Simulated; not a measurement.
# MnSe: a trigonal deformation path

Aim: for MnSe, follow a trigonal deformation at fixed volume.

The COD entry's cell or inner coordinates are ideal or old and differ from later refinements, so a difference from it is no clean test against experiment.

Program: an electronic-structure code. Level of theory: DFT r2SCAN, scalar-relativistic, plane waves, PAW. These are calculated values, not measurements.

### Step 1. The structure to begin with

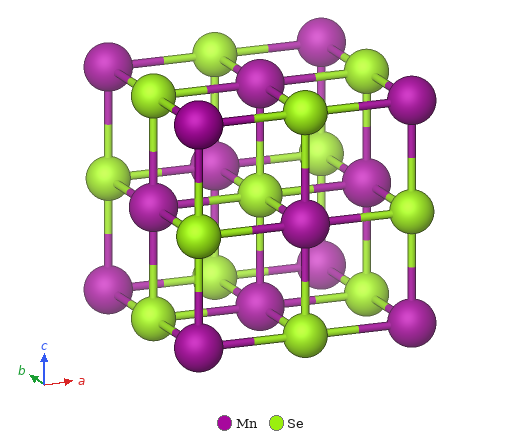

The starting structure, seen slightly off an axis (manganese purple, selenium green). Atoms on the faces are drawn again on the opposite ones. The cell drawn here is the conventional one.

As a file:

```xyz
2
Lattice="0.0000 2.7240 2.7240 2.7240 0.0000 2.7240 2.7240 2.7240 0.0000" Properties=species:S:1:pos:R:3 pbc="T T T"
Mn    0.0000    0.0000    0.0000
Se    2.7240    2.7240    2.7240
```

The cell is taken as given, not relaxed at this level.

### Step 2. Setting up a trigonal deformation path

At fixed volume and fractional coordinates, lengths along (0.577, 0.577, 0.577) are scaled against those across it; ρ is that ratio over its starting value.

### Step 3. At ρ = 0.500

Contents of input.yaml:

```yaml
crystal:
  lattice:
    - [-1.1440083133, 2.2880166266, 2.2880166266]
    - [2.2880166266, -1.1440083133, 2.2880166266]
    - [2.2880166266, 2.2880166266, -1.1440083133]
  atoms:
    - { symbol: Mn, position: [0.0, 0.0, 0.0], spin: 4.96 }
    - { symbol: Se, position: [0.5, 0.5, 0.5], spin: 0.16 }
basis:
  ecutwfc: 500
kpoints:
  mp_grid: { grid: [16, 16, 16] }
hamiltonian:
  xc: r2scan
scf:
  occupations: { method: gaussian, width: 0.15 }
output:
  forces: true
  stress: true
  eigenvalues: true
  populations: true
  write_density: true
  write_potential: true
  elf: true
  volumetric_format: npy
magnetization:
  spin_polarized: true
```

On the command line:

```console
dft run input.yaml --threads 1 --pin off --max-ram 2560MiB --backend cpu --events-out ev --progress --plain --runs-dir out
```

The program printed, shortened:

```text
Warning: RAYON_NUM_THREADS=1 ignored (pool sized by the plan → 1); use --threads N
[...]
Pseudopotentials: kind: paw
Pseudopotential: Mn, paw, valence charge 15, recommended cutoff 500 eV (meta_gga), Mn.paw
Pseudopotential: Se, paw, valence charge 16, recommended cutoff 500 eV (meta_gga), Se.paw
Functional definition: r2SCAN
[...]
Crystal: 2 atoms, lattice volume = 40.425 Å³
Basis set: ecut = 500 eV, 1021 PW (Γ), exchange–correlation on 108×108×108 points (64 copies of the dense FFT grid, shifted against one another)
Bands: 23, of which v1, the nominal top of the filled ones, is band 16 counted from 1 (15 counted from 0)
Symmetry: 48 space group operations
Space group: Pm-3m (ITA 221), of the structure as read, at distance tolerance 3.4e-5 Å
Magnetic group: BNS 221.92 (UNI 1594), of the structure as read, at distance tolerance 3.4e-5 Å
k-points: 165 of 4096
[...]
Starting moments: Σ|m| = 5.12 μB on 2 of 2 sites
[...]
SCF iter   1: F=—  HF=-9383.543147 eV  |F-HF|=—  |Δ(HF+E_count)|=         —  Δρ=7.37e-2 (↑6.94e-2 ↓7.37e-2)  dr2=8.32e0  dr2_τ=1.90e-2  dr2_m=4.42e-2  M=4.419 μB ∫|m|=4.436 μB  β_m=1.00  ethr=3.10e-3  ⟨swp⟩=4.2  Hψ=29125  notcnv=0
[...]
spin=Collinear: Kerker preconditioning applied to the charge; magnetization (m = ρ↑ − ρ↓) channel mixes plain (no charge-response kernel on spin).
[...]
SCF iter  19: F=-9382.671990 eV  HF=-9382.671990 eV  |F-HF|=4.35e-9  |Δ(HF+E_count)|=   7.56e-9  Δρ=2.42e-6 (↑2.42e-6 ↓2.34e-6)  dr2=8.52e-9  dr2_τ=7.95e-11  dr2_m=5.28e-10  M=4.889 μB ∫|m|=4.899 μB  ethr=4.08e-12  ⟨swp⟩=8.7  Hψ=43980  notcnv=0
[...]
this state was not tested for a lower state beside it, because the mixer in use, unlike msr1, does not test its closes by its own steps (another_mixer; see scf.mixing.algorithm and scf.lower_state_search)
SCF converged after 19 iterations
Magnetization: 4.8893 μB (17.9446 up, 13.0554 down)
Absolute magnetization: 4.8918 μB (∫|ρ↑−ρ↓|, with the PAW one-centre terms)
Spin contamination: 0.0610 ħ² per cell (⟨S²⟩ above its minimum at these occupations)
Per-site moments (μB) at R_I (Å): [(4.572379614128233, 1.2260410735547542), (0.1309877196838075, 1.2260410735547542)]
Free energy (F): -9382.671990 eV
[...]
E sigma→0 (E₀):  -9382.666990 eV
Entropy (-TS):   -0.010000 eV (-5.000 meV/atom)
Fermi energy:    11.178182 eV
[...]
--- Forces (eV/Å), atoms counted from 1 ---
  atom   1  Mn    -0.00000000     0.00000000    -0.00000000
  atom   2  Se    -0.00000000     0.00000000     0.00000000
[...]
--- Stress (GPa, compression-positive) ---
       -2.631220      -0.000000      -0.000000
       -0.000000      -2.631220      -0.000000
       -0.000000      -0.000000      -2.631220
  P = ⅓ Tr σ = -2.6312 GPa (-26.312 kbar)
--- Band table (eV; the first three rows and the last of 330) ---
  k-point 0 ↑: bands = ["-75.0536", "-42.5353", "-42.5353", "-42.5353", "-37.1801", "-37.1801", "-37.1801", "-37.1799", "-37.1799", "-3.7316", "6.4047", "6.4047", "7.1993", "7.1993", "7.1993", "9.6010", "9.6010", "9.6010", "10.9922", "17.5590", "17.5590", "23.3758", "23.3758"]
[...]
--- Löwdin populations: 2 sites ---
  site symbol       q [e]    m [muB]
     0     Mn     13.9042     4.6791
     1     Se     16.9442     0.1784
  spilling = 0.004892 (of n_electrons = 31.000000)
```

It took 87 s on 1 thread of Arm Neoverse V1, shared host; peak memory 0.64 GiB.

Per atom:

```
atom  moment in the atom's sphere (μB)  Löwdin electrons
 Mn1                              4.57             13.90
 Se2                              0.13             16.94
```

The Löwdin counts miss 0.15 of the 31 electrons, which the atomic orbitals do not span, so they are no charges.

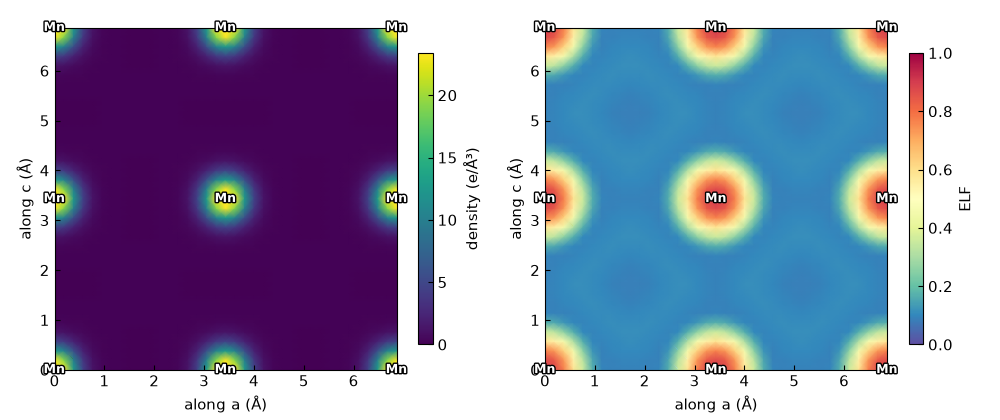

Density (left) and ELF (right) in a lattice plane of the grid's cell (edges 3.43 and 3.43 Å, at 0.000 of the third edge), which holds Mn. Only atoms in the plane are labelled; the density scale stops at 23.39 e/Å³. Both are smooth fields of the valence electrons: close to the nuclei they are not physical.

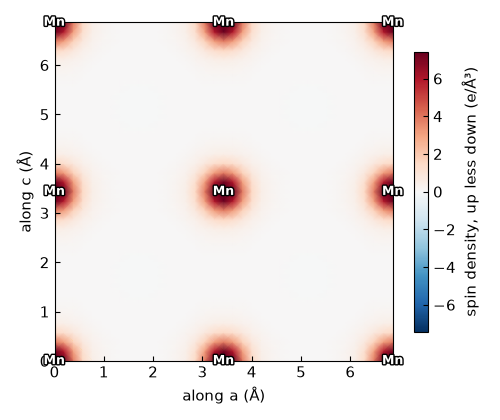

Spin density in a lattice plane of the grid's cell (edges 3.43 and 3.43 Å, at 0.000 of the third edge), which holds Mn.

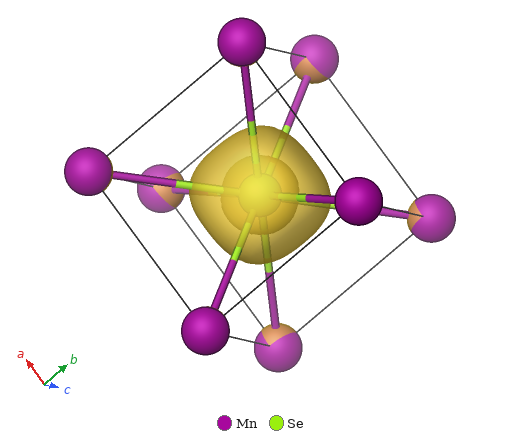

Surface of ELF = 0.74, drawn in one cell.

Maxima of ELF outside the ion cores: 0.80 in the shell around Se, 0.9 Å from Se.

### Step 4. ρ = 2.000

Contents of input.yaml:

```yaml
crystal:
  lattice:
    - [1.4413601552, 3.603400388, 3.603400388]
    - [3.603400388, 1.4413601552, 3.603400388]
    - [3.603400388, 3.603400388, 1.4413601552]
  atoms:
    - { symbol: Mn, position: [0.0, 0.0, 0.0], spin: 4.96 }
    - { symbol: Se, position: [0.5, 0.5, 0.5], spin: 0.16 }
basis:
  ecutwfc: 500
kpoints:
  mp_grid: { grid: [16, 16, 16] }
hamiltonian:
  xc: r2scan
scf:
  occupations: { method: gaussian, width: 0.15 }
output:
  forces: true
  stress: true
  eigenvalues: true
  populations: true
magnetization:
  spin_polarized: true
```

On the command line:

```console
dft run input.yaml --threads 1 --pin off --max-ram 2560MiB --backend cpu --events-out ev --progress --plain --runs-dir out
```

The program printed, shortened:

```text
Warning: RAYON_NUM_THREADS=1 ignored (pool sized by the plan → 1); use --threads N
[...]
[... 4 set-up lines as earlier in the session ...]
[...]
Crystal: 2 atoms, lattice volume = 40.425 Å³
Basis set: ecut = 500 eV, 1033 PW (Γ), FFT grids on a1−a3, a2−a3, a3, exchange–correlation on 96×96×160 points (64 copies of the dense FFT grid, shifted against one another)
Bands: 23, of which v1, the nominal top of the filled ones, is band 16 counted from 1 (15 counted from 0)
Symmetry: 12 space group operations
Space group: R-3m (ITA 166), of the structure as read, at distance tolerance 3.4e-5 Å
Magnetic group: BNS 166.97 (UNI 1327), of the structure as read, at distance tolerance 3.4e-5 Å
k-points: 417 of 4096
[...]
Absolute magnetization: 4.4612 μB (∫|ρ↑−ρ↓|, with the PAW one-centre terms)
Spin contamination: 0.2481 ħ² per cell (⟨S²⟩ above its minimum at these occupations)
Per-site moments (μB) at R_I (Å): [(4.272434149772867, 1.261254480594093), (-0.08915417357207309, 1.261254480594093)]
Free energy (F): -9381.480294 eV
[...]
E sigma→0 (E₀):  -9381.472603 eV
Entropy (-TS):   -0.015381 eV (-7.691 meV/atom)
Fermi energy:    11.012016 eV
[...]
--- Forces (eV/Å), atoms counted from 1 ---
  atom   1  Mn     0.00000000    -0.00000000     0.00000000
  atom   2  Se     0.00000000    -0.00000000     0.00000000
[...]
--- Stress (GPa, compression-positive) ---
       -4.724107      -4.163191      -4.163191
       -4.163191      -4.724107      -4.163191
       -4.163191      -4.163191      -4.724107
  P = ⅓ Tr σ = -4.7241 GPa (-47.241 kbar)
--- Band table (eV; the first three rows and the last of 834) ---
[... band rows left out ...]
[...]
--- Löwdin populations: 2 sites ---
  site symbol       q [e]    m [muB]
     0     Mn     14.3646     4.3445
     1     Se     16.4277    -0.0920
  spilling = 0.006698 (of n_electrons = 31.000000)
```

It took 3 min on 1 thread of Arm Neoverse V1, shared host; peak memory 1 GiB.

### Step 5. Point ρ = 0.710

Changes to input.yaml since step 4:

```diff
@@ -2,5 +2,5 @@
   lattice:
-    - [1.4413601552, 3.603400388, 3.603400388]
-    - [3.603400388, 1.4413601552, 3.603400388]
-    - [3.603400388, 3.603400388, 1.4413601552]
+    - [-0.5903293724, 2.463098416, 2.463098416]
+    - [2.463098416, -0.5903293724, 2.463098416]
+    - [2.463098416, 2.463098416, -0.5903293724]
   atoms:
```

On the command line:

```console
dft run input.yaml --threads 1 --pin off --max-ram 2560MiB --backend cpu --events-out ev --progress --plain --runs-dir out
```

The program printed:

```text
Warning: RAYON_NUM_THREADS=1 ignored (pool sized by the plan → 1); use --threads N
Engine: dft, aarch64-unknown-linux-gnu
[... 4 set-up lines as earlier in the session ...]
  parameter k0 = 0.174
  parameter k1 = 0.065
  parameter a1 = 4.9479
  exchange = r2scan_x(k0 = k0, k1 = k1, a1 = a1)
  correlation = r2scan_c
Crystal: 2 atoms, lattice volume = 40.425 Å³
Basis set: ecut = 500 eV, 1011 PW (Γ), exchange–correlation on 108×108×108 points (64 copies of the dense FFT grid, shifted against one another)
Bands: 23, of which v1, the nominal top of the filled ones, is band 16 counted from 1 (15 counted from 0)
[... 2 set-up lines as earlier in the session ...]
Magnetic group: BNS 166.97 (UNI 1327), of the structure as read, at distance tolerance 3.4e-5 Å
k-points: 417 of 4096
Non-local potential: Mn, projectors of the file, l = 0: 3, l = 1: 2, l = 2: 3, l = 3: 1
Non-local potential: Se, projectors of the file, l = 0: 2, l = 1: 2, l = 2: 3, l = 3: 1
PAW form: soft (Blöchl's): semilocal exchange-correlation on the pseudo side does not see the compensation charge
PAW frozen core: Mn, regenerated for the run's functional (the file was generated under x = pbe(κ = 0.804, μ = 0.2195149727645171), c = pbe(β = 0.06672455060314922))
PAW frozen core: Se, regenerated for the run's functional (the file was generated under x = pbe(κ = 0.804, μ = 0.2195149727645171), c = pbe(β = 0.06672455060314922))
PAW one-centre angular grid: Mn, 590 points (default); XC on 160 Gauss nodes
PAW one-centre angular grid: Se, 590 points (default); XC on 160 Gauss nodes
Initial density: superposition of atomic densities (chi_scale 0.1, normalization cell, long waves kept (reshape's long-wave potential 0.00 eV rms))
Starting moments: Σ|m| = 5.12 μB on 2 of 2 sites
Initial wavefunctions: pseudopotential atomic-orbital guess
Functional: x = r2scan, c = r2scan; τ floored in thin density (d = 2e-4 eV/Å³)
SCF iter   1: F=—  HF=-9383.875057 eV  |F-HF|=—  |Δ(HF+E_count)|=         —  Δρ=6.83e-2 (↑6.69e-2 ↓6.83e-2)  dr2=7.27e0  dr2_τ=1.61e-2  dr2_m=3.15e-2  M=4.598 μB ∫|m|=4.606 μB  β_m=1.00  ethr=3.10e-3  ⟨swp⟩=4.4  Hψ=73721  notcnv=0
Mixer restart at iter 1: flushing history
preconditioner: auto → Kerker (q_TF=auto, 2.610 Å⁻¹)  [metal: Δε(μ)=0.006 eV  Ē_g=11.089 eV  σ=0.150 eV  W_gap=0.02  n_scr=14 (ndim 8)  ℏωp=21.1 eV  f_vac=0.000  D(μ)=1.35/eV (n_scr^D=12)]
spin=Collinear: Kerker preconditioning applied to the charge; magnetization (m = ρ↑ − ρ↓) channel mixes plain (no charge-response kernel on spin).
SCF iter   2: F=—  HF=-9383.233918 eV  |F-HF|=—  |Δ(HF+E_count)|=   6.41e-1  Δρ=3.76e-2 (↑3.28e-2 ↓3.76e-2)  dr2=2.48e0  dr2_τ=2.32e-2  dr2_m=3.57e-3  M=4.640 μB ∫|m|=4.653 μB  β_m=1.00  ethr=3.10e-3  ⟨swp⟩=2.9  Hψ=41887  notcnv=0  defer=1372  κ⁻¹=1.0e0(r=1)
SCF iter   3: F=—  HF=-9382.960909 eV  |F-HF|=—  |Δ(HF+E_count)|=   2.73e-1  Δρ=1.36e-2 (↑1.36e-2 ↓1.06e-2)  dr2=1.46e-1  dr2_τ=2.40e-3  dr2_m=3.61e-3  M=4.784 μB ∫|m|=4.796 μB  β_m=1.00  ethr=3.10e-3  ⟨swp⟩=3.2  Hψ=39683  notcnv=0  defer=1411  κ⁻¹=2.0e-2(r=2)
SCF iter   4: F=—  HF=-9383.009624 eV  |F-HF|=—  |Δ(HF+E_count)|=         —  Δρ=1.05e-2 (↑7.14e-3 ↓1.05e-2)  dr2=4.65e-2  dr2_τ=1.56e-3  dr2_m=5.23e-3  M=4.873 μB ∫|m|=4.883 μB  β_m=1.00  ethr=4.72e-4  ⟨swp⟩=2.3  Hψ=32863  notcnv=0  defer=1479
Mixer restart at iter 4: flushing history
SCF iter   5: F=—  HF=-9383.084753 eV  |F-HF|=—  |Δ(HF+E_count)|=   7.51e-2  Δρ=6.93e-3 (↑5.62e-3 ↓6.93e-3)  dr2=2.66e-2  dr2_τ=6.63e-4  dr2_m=8.91e-4  M=4.897 μB ∫|m|=4.908 μB  β_m=1.00  ethr=1.50e-4  ⟨swp⟩=2.0  Hψ=26339  notcnv=0  defer=1483  κ⁻¹=1.0e0(r=1)
SCF iter   6: F=—  HF=-9383.191594 eV  |F-HF|=—  |Δ(HF+E_count)|=   1.07e-1  Δρ=3.98e-3 (↑3.46e-3 ↓3.98e-3)  dr2=1.70e-2  dr2_τ=9.28e-5  dr2_m=1.11e-4  M=4.934 μB ∫|m|=4.945 μB  β_m=1.00  ethr=8.58e-5  ⟨swp⟩=2.5  Hψ=36877  notcnv=0  defer=1485  κ⁻¹=3.6e-2(r=2)
SCF iter   7: F=—  HF=-9383.207574 eV  |F-HF|=—  |Δ(HF+E_count)|=   1.60e-2  Δρ=3.75e-3 (↑3.18e-3 ↓3.75e-3)  dr2=1.64e-2  dr2_τ=8.57e-5  dr2_m=1.21e-4  M=4.939 μB ∫|m|=4.949 μB  β_m=1.00  ethr=5.47e-5  ⟨swp⟩=1.0  Hψ=19216  notcnv=0  defer=1484  κ⁻¹=1.5e-3(r=3)
SCF iter   8: F=—  HF=-9383.256304 eV  |F-HF|=—  |Δ(HF+E_count)|=   4.87e-2  Δρ=1.76e-3 (↑1.28e-3 ↓1.76e-3)  dr2=1.90e-3  dr2_τ=7.96e-5  dr2_m=1.77e-4  M=4.955 μB ∫|m|=4.964 μB  β_m=1.00  ethr=5.29e-5  ⟨swp⟩=2.0  Hψ=32519  notcnv=0  defer=1484  κ⁻¹=6.9e-4(r=4)
SCF iter   9: F=—  HF=-9383.253873 eV  |F-HF|=—  |Δ(HF+E_count)|=   2.43e-3  Δρ=1.08e-3 (↑9.57e-4 ↓1.08e-3)  dr2=1.06e-3  dr2_τ=1.49e-5  dr2_m=1.72e-5  M=4.962 μB ∫|m|=4.971 μB  β_m=1.00  ethr=6.11e-6  ⟨swp⟩=2.0  Hψ=33958  notcnv=0  defer=1486  κ⁻¹=1.2e-4(r=5)
SCF iter  10: F=—  HF=-9383.255898 eV  |F-HF|=—  |Δ(HF+E_count)|=   2.03e-3  Δρ=4.85e-4 (↑4.85e-4 ↓4.33e-4)  dr2=1.68e-4  dr2_τ=2.74e-6  dr2_m=9.92e-6  M=4.960 μB ∫|m|=4.970 μB  β_m=1.00  ethr=3.41e-6  ⟨swp⟩=1.6  Hψ=22571  notcnv=0  defer=1486  κ⁻¹=3.4e-5(r=6)
SCF iter  11: F=—  HF=-9383.256997 eV  |F-HF|=—  |Δ(HF+E_count)|=   1.10e-3  Δρ=2.46e-4 (↑2.46e-4 ↓1.29e-4)  dr2=2.45e-5  dr2_τ=2.98e-7  dr2_m=4.57e-6  M=4.959 μB ∫|m|=4.968 μB  β_m=1.00  ethr=5.41e-7  ⟨swp⟩=2.0  Hψ=32139  notcnv=0  defer=1487  κ⁻¹=3.0e-5(r=7)
SCF iter  12: F=—  HF=-9383.257035 eV  |F-HF|=—  |Δ(HF+E_count)|=   3.79e-5  Δρ=1.41e-4 (↑1.41e-4 ↓9.55e-5)  dr2=1.26e-5  dr2_τ=2.00e-7  dr2_m=6.43e-7  M=4.959 μB ∫|m|=4.968 μB  β_m=1.00  ethr=7.92e-8  ⟨swp⟩=1.5  Hψ=20491  notcnv=0  defer=1487  κ⁻¹=2.5e-5(r=8)
SCF iter  13: F=—  HF=-9383.257058 eV  |F-HF|=—  |Δ(HF+E_count)|=   2.33e-5  Δρ=5.75e-5 (↑5.75e-5 ↓5.33e-5)  dr2=2.76e-6  dr2_τ=8.47e-8  dr2_m=1.25e-7  M=4.958 μB ∫|m|=4.968 μB  β_m=1.00  ethr=4.06e-8  ⟨swp⟩=2.1  Hψ=28240  notcnv=0  defer=1488  κ⁻¹=2.9e-5(r=8)
SCF iter  14: F=—  HF=-9383.257058 eV  |F-HF|=—  |Δ(HF+E_count)|=   2.73e-7  Δρ=3.45e-5 (↑3.45e-5 ↓2.41e-5)  dr2=4.24e-7  dr2_τ=1.16e-8  dr2_m=1.37e-7  M=4.958 μB ∫|m|=4.967 μB  β_m=1.00  ethr=8.90e-9  ⟨swp⟩=2.0  Hψ=28403  notcnv=0  defer=1488  κ⁻¹=1.6e-5(r=8)
SCF iter  15: F=—  HF=-9383.257059 eV  |F-HF|=—  |Δ(HF+E_count)|=   1.19e-6  Δρ=1.96e-5 (↑1.96e-5 ↓1.27e-5)  dr2=1.89e-7  dr2_τ=2.80e-9  dr2_m=1.06e-8  M=4.958 μB ∫|m|=4.968 μB  β_m=1.00  ethr=1.37e-9  ⟨swp⟩=2.0  Hψ=32128  notcnv=0  defer=1488  κ⁻¹=1.3e-6(r=8)
SCF iter  16: F=—  HF=-9383.257059 eV  |F-HF|=—  |Δ(HF+E_count)|=   2.89e-7  Δρ=7.48e-6 (↑7.48e-6 ↓5.72e-6)  dr2=3.59e-8  dr2_τ=4.81e-10  dr2_m=2.26e-9  M=4.958 μB ∫|m|=4.968 μB  β_m=1.00  ethr=6.10e-10  ⟨swp⟩=2.0  Hψ=32034  notcnv=0  defer=1488  κ⁻¹=1.4e-6(r=8)
SCF iter  17: F=—  HF=-9383.257059 eV  |F-HF|=—  |Δ(HF+E_count)|=   4.31e-9  Δρ=3.72e-6 (↑2.71e-6 ↓3.72e-6)  dr2=9.77e-9  dr2_τ=1.16e-10  dr2_m=2.93e-10  M=4.958 μB ∫|m|=4.968 μB  β_m=1.00  ethr=1.16e-10  ⟨swp⟩=2.4  Hψ=29677  notcnv=0  defer=1488  κ⁻¹=4.6e-6(r=8)
SCF iter  18: F=-9383.257059 eV  HF=-9383.257059 eV  |F-HF|=2.38e-9  |Δ(HF+E_count)|=   3.02e-8  Δρ=1.76e-6 (↑1.50e-6 ↓1.76e-6)  dr2=2.72e-9  dr2_τ=6.04e-11  dr2_m=1.11e-10  M=4.958 μB ∫|m|=4.968 μB  ethr=3.15e-11  ⟨swp⟩=6.7  Hψ=82353  notcnv=0
SCF 1 converged in 18 iterations: F = -9383.257059 eV  dr2 = 2.72e-9
the search or the solves at the SCF's close seem to have found levels that the self-consistency loop had missed (the run counts 1). By its estimate they hold under 1e-12 electrons; where the run keeps them, the occupations were computed again with them
this state was not tested for a lower state beside it, because the mixer in use, unlike msr1, does not test its closes by its own steps (another_mixer; see scf.mixing.algorithm and scf.lower_state_search)
SCF converged after 18 iterations
Magnetization: 4.9583 μB (17.9791 up, 13.0209 down)
Absolute magnetization: 4.9594 μB (∫|ρ↑−ρ↓|, with the PAW one-centre terms)
Spin contamination: 0.0268 ħ² per cell (⟨S²⟩ above its minimum at these occupations)
Per-site moments (μB) at R_I (Å): [(4.521275264982098, 1.1507389501176701), (0.151130022495703, 1.1507389501176701)]
Free energy (F): -9383.257059 eV
Harris-Foulkes:  -9383.257059 eV  (|F-HF|=2.38e-9)
Internal energy: -9383.253423 eV  (E = F + TS)
E sigma→0 (E₀):  -9383.255241 eV
Entropy (-TS):   -0.003637 eV (-1.818 meV/atom)
Fermi energy:    11.118033 eV
--- Per-component energies (eV) ---
  E_band       = -677.738466
  E_kinetic    = 417.752056
  E_local      = -4364.185393  (includes V_loc(G=0)·N_el)
  E_nonlocal   = -339.539515
  E_hartree    = 1988.184460
  E_xc         = -205.122323
  E_vxc        = -262.554822  (∫ρ·V_xc dr)
  E_paw        = -3244.153109  (= ΣΔE_a)
  E_vpaw       = -121.405190  (= ΣTr[D̂ρ^β])
  E_aug_tail   = -0.000213  (compensation charges beyond the density's cutoff)
  E_vtau       = 15.828090  (kinetic-family band-sum trace: ∫τ·v_τ [+ j·A + Jᵃ·Aᵃ] dr)
  E_ewald      = -3634.141573
  E_core_change = -2.047813  (= ΣΔE_core)
  E_smearing   = -0.003637  (= −TS)
  E_closure    = -0.000000  (closes the sum)
  Σ components = -9383.257059   (vs F -9383.257059, Δ=0.00e0)
--- Forces (eV/Å), atoms counted from 1 ---
  atom   1  Mn     0.00000000     0.00000000     0.00000000
  atom   2  Se     0.00000000     0.00000000     0.00000000
  max |Σ_I F_I| component: 3.29e-31 eV/Å
--- Stress (GPa, compression-positive) ---
       -0.571907       5.274396       5.274396
        5.274396      -0.571907       5.274396
        5.274396       5.274396      -0.571907
  P = ⅓ Tr σ = -0.5719 GPa (-5.719 kbar)
--- Band table (eV; the first three rows and the last of 834) ---
  k-point 0 ↑: bands = ["-75.0400", "-42.5790", "-42.4943", "-42.4943", "-37.3334", "-37.3334", "-37.2923", "-37.2923", "-37.2748", "-3.8811", "6.5119", "6.5119", "7.0260", "7.0337", "7.0337", "9.0345", "9.0345", "10.5768", "11.6608", "18.1612", "18.1612", "20.7268", "22.5402"]
  k-point 1 ↑: bands = ["-75.0400", "-42.5791", "-42.4944", "-42.4943", "-37.3334", "-37.3334", "-37.2923", "-37.2923", "-37.2748", "-3.8487", "6.4951", "6.5016", "6.9841", "7.0129", "7.0232", "8.7513", "9.1349", "10.5137", "12.0238", "18.1762", "18.1815", "20.6728", "21.9080"]
  k-point 2 ↑: bands = ["-75.0400", "-42.5794", "-42.4948", "-42.4943", "-37.3334", "-37.3334", "-37.2923", "-37.2921", "-37.2748", "-3.7536", "6.4014", "6.4562", "6.8840", "6.9575", "7.0192", "8.1548", "9.3990", "10.5185", "12.6967", "18.1348", "18.2006", "20.7109", "20.9942"]
  k-point 416 ↓: bands = ["-68.7816", "-37.3046", "-37.3046", "-37.2507", "-37.2507", "-37.2330", "-36.3450", "-36.2616", "-36.2616", "-1.5113", "5.7941", "6.9784", "6.9784", "13.1017", "13.2717", "13.2717", "13.4198", "14.7082", "14.7082", "15.1112", "15.1112", "19.4737", "26.8252"]
--- Löwdin populations: 2 sites ---
  site symbol       q [e]    m [muB]
     0     Mn     13.8850     4.6990
     1     Se     16.9754     0.2237
  spilling = 0.004503 (of n_electrons = 31.000000)
```

It took 3.4 min on 1 thread of Arm Neoverse V1, shared host.

The SCF converged, but the job hit its time limit in the analysis after it, so its record is incomplete and it isn't used below.

[end of part 1 of 2]
